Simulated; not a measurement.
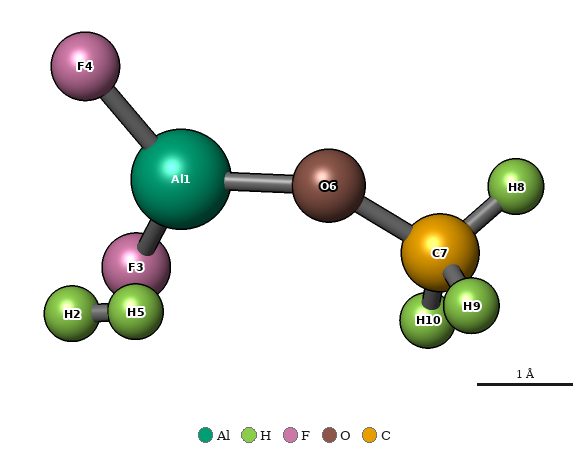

Fig. 1: The input geometry (ball-and-stick view, seen at a tilt; atoms are numbered from 1 in the order of the input). Sticks mark near contacts. Bond lengths as drawn: Al–F 1.64 Å, Al–O 1.67 Å, C–H 1.09 to 1.10 Å, C–O 1.40 Å and H–H 0.76 Å.

## Single-point calculation, with input and output: CH5AlF2O

System: CH5AlF2O.
Method: RKS PBE0-D4/def2-TZVPP.

The geometry is the product side of a reaction. The reaction was set up to form Al1–O6 and H2–H5 and to break Al1–H2 and H5–O6 (atoms counted from 1 in the order of the input); sticks are drawn by distance alone. The geometry comes from this level: PBE0-D4/def2-TZVP.

What the program printed
```
Functional definition: PBE0
  name "PBE0"
  cite "Adamo & Barone, J. Chem. Phys. 110, 6158 (1999) doi:10.1063/1.478522"
  cite "Perdew, Burke & Ernzerhof, Phys. Rev. Lett. 77, 3865 (1996) doi:10.1103/PhysRevLett.77.3865"
  parent pbe
  parameter a = 0.25
  parameter kappa = 0.804
  parameter beta = 0.06672455060314922
  exchange = (1 - a)*pbe_x(kappa = kappa, mu = beta*pi^2/3) + a*exact_x
  correlation = pbe_c(beta = beta)
1238 factors; their error is unknown
mean field evaluation 1: about -15184.4773 eV, gradient 7.3e1 eV
mean field evaluation 2: about -15171.1891 eV, gradient 1.2e2 eV
mean field evaluation 4: about -15192.9947 eV, gradient 5.5e0 eV
mean field evaluation 8: about -15193.0685 eV, gradient 3.9e-1 eV
mean field evaluation 16: about -15193.0687 eV, gradient 2.1e-5 eV
mean field -15193.06867435 eV, -558.3349755505 hartree, gradient 2.1e-5 eV, S^2 0.000000; 0 other end points of the search recorded, 0 dependent functions left out
reference -15193.06870959 eV, -558.3349768456 hartree; 25, 25 occupied and 211, 211 virtual orbitals, 1238 factors
Total energy: -15193.20076615 eV, -558.3398298348 hartree
```

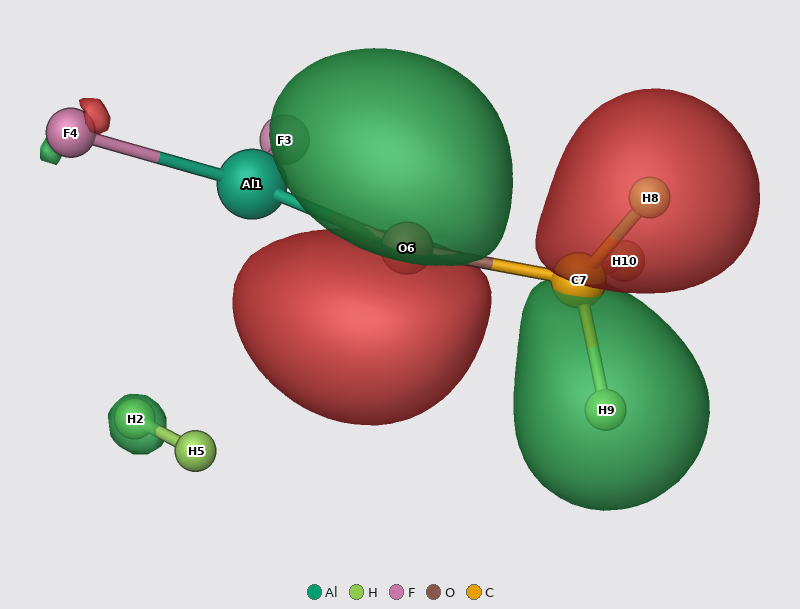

Fig. 2: One frontier orbital at ±0.1 Å⁻³ᐟ² (green and red are the two phases), seen at a tilt. The HOMO, at −8.52 eV.

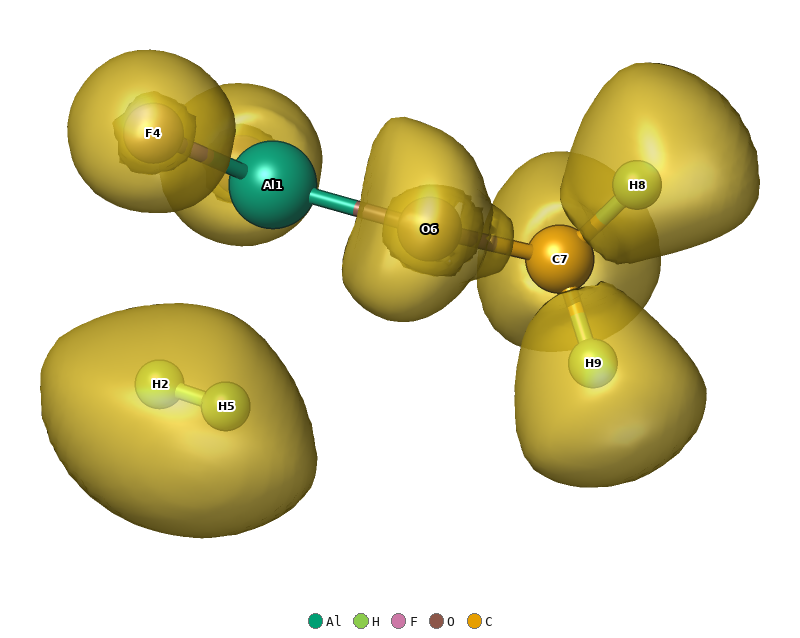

Fig. 3: Isosurface of the electron localisation function at 0.75 (yellow), seen face on. Only the valence region is drawn (cores and ρ < 0.01 e/Å³ removed). Profiles from the grid: Al1···H5 (2.19 Å): the ELF is only about 0.15 between them (a non-bonded, intermolecular contact). C–O (1.40 Å): the ELF peaks at about 0.85 between the atoms (a shared but strongly polarised pair).

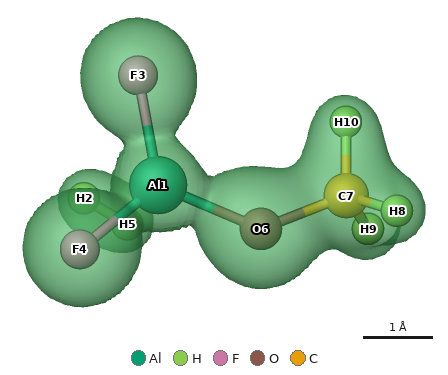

Fig. 4: Isosurface of the total electron density at 0.5 e/Å³ (green), seen from the side. At this value the surface falls into two separate pieces. It is pinched off along the Al···H (2.19 Å) contacts. On the grid the lowest density along these lines, outside the cores, is 0.12 e/Å³ (Al···H, 2.19 Å), 1.8 e/Å³ (C–O, 1.40 Å), 0.82 e/Å³ (Al–F, 1.64 Å) and 0.81 e/Å³ (Al–O, 1.67 Å).

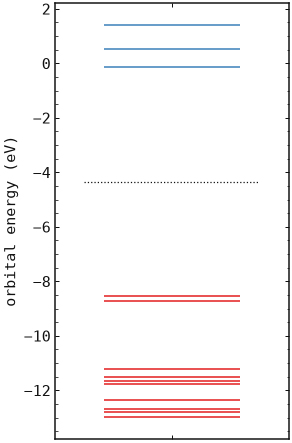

Fig. 5: Orbital energies near the frontier; the dotted line parts filled from empty levels, and levels within 0.02 eV of each other stand side by side. Highest filled −8.52 eV, lowest empty −0.15 eV, 8.37 eV apart.

This output came from the following input.

Input
```yaml
crystal:
  periodic: [false, false, false]
  atoms:
    - {symbol: Al, position_ang: [-1.183014, 0.382742, -0.241188]}
    - {symbol: H, position_ang: [-1.842455, -1.506709, 0.706484]}
    - {symbol: F, position_ang: [-1.460913, -0.371462, -1.674333]}
    - {symbol: F, position_ang: [-2.442608, 1.131513, 0.491553]}
    - {symbol: H, position_ang: [-1.186743, -1.373911, 1.059351]}
    - {symbol: O, position_ang: [0.362671, 0.625242, 0.336761]}
    - {symbol: C, position_ang: [1.664089, 0.334361, -0.088695]}
    - {symbol: H, position_ang: [2.230175, 1.262020, -0.216143]}
    - {symbol: H, position_ang: [2.175927, -0.272313, 0.664977]}
    - {symbol: H, position_ang: [1.682871, -0.211382, -1.038765]}
basis:
  gaussian: {orbitals: def2-TZVPP}
hamiltonian: {xc: pbe0, dispersion: d4}
output: {orbitals: {seedname: orbitals}}
```

Command:
```bash
dft run in.yaml --threads 4 --pin off --events-out ev --progress --plain --max-ram 9574MiB
```

Key numbers

| quantity | value |
| --- | --- |
| outcome | converged |
| total energy | −15193.2008 eV |
| mean-field energy | −15193.0687 eV |
| dispersion energy | −0.1321 eV |
| SCF solution under orbital rotations | stable |
| HOMO | −8.52 eV |
| LUMO | −0.15 eV |
| hardware | 4 threads of Arm Neoverse N1, 23 GiB of memory available, shared host |
| wall time | 3.7 s (CPU time 13 s) |
| peak memory | 0.51 GiB |
